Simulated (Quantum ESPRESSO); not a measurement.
# The band structure of Mg₂Ge

Mg₂Ge in the cubic space group Fm3̄m, a = 6.378 Å. These bands were computed with PBE in Quantum ESPRESSO (a plane-wave cutoff of 1578 eV). Dots are the computed points. Zero is the top of the valence band.

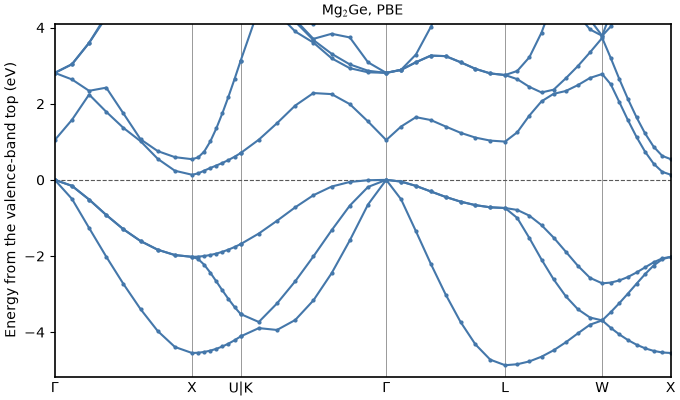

Along this path the valence-band top lies at Γ and the conduction-band bottom at X. The gap between them is 0.13 eV and indirect; the smallest vertical gap is 1.05 eV, at Γ. The uppermost set of filled bands, three in number, spans 4.9 eV on these lines. PBE as a rule gives too small a gap, so the measured one is probably larger. Spin–orbit coupling isn't included.

| point | highest filled (eV) | lowest empty (eV) | difference (eV) |
| --- | --- | --- | --- |
| Γ | 0.00 | 1.05 | 1.05 |
| X | −2.02 | 0.13 | 2.16 |
| U | −1.69 | 0.70 | 2.39 |
| K | −1.69 | 0.70 | 2.39 |
| L | −0.74 | 1.01 | 1.74 |
| W | −2.72 | 2.78 | 5.50 |

Wall times in the study that this comes from, which may hold more runs than are used here (Quantum ESPRESSO's pw.x, PBE, Mg2Ge, 3 atoms, cutoff 116 Ry), all on 4 MPI ranks of Arm Neoverse V1, shared host:

| run | k-mesh | wall time |
| --- | --- | --- |
| SCF | 6×6×6 | 16 s |
| bands at fixed density | – | 12 s |

Each time is that of one step. Some steps read the files of earlier runs, which need not all be listed here.

[This study's Quantum ESPRESSO runs used version 7.5.]
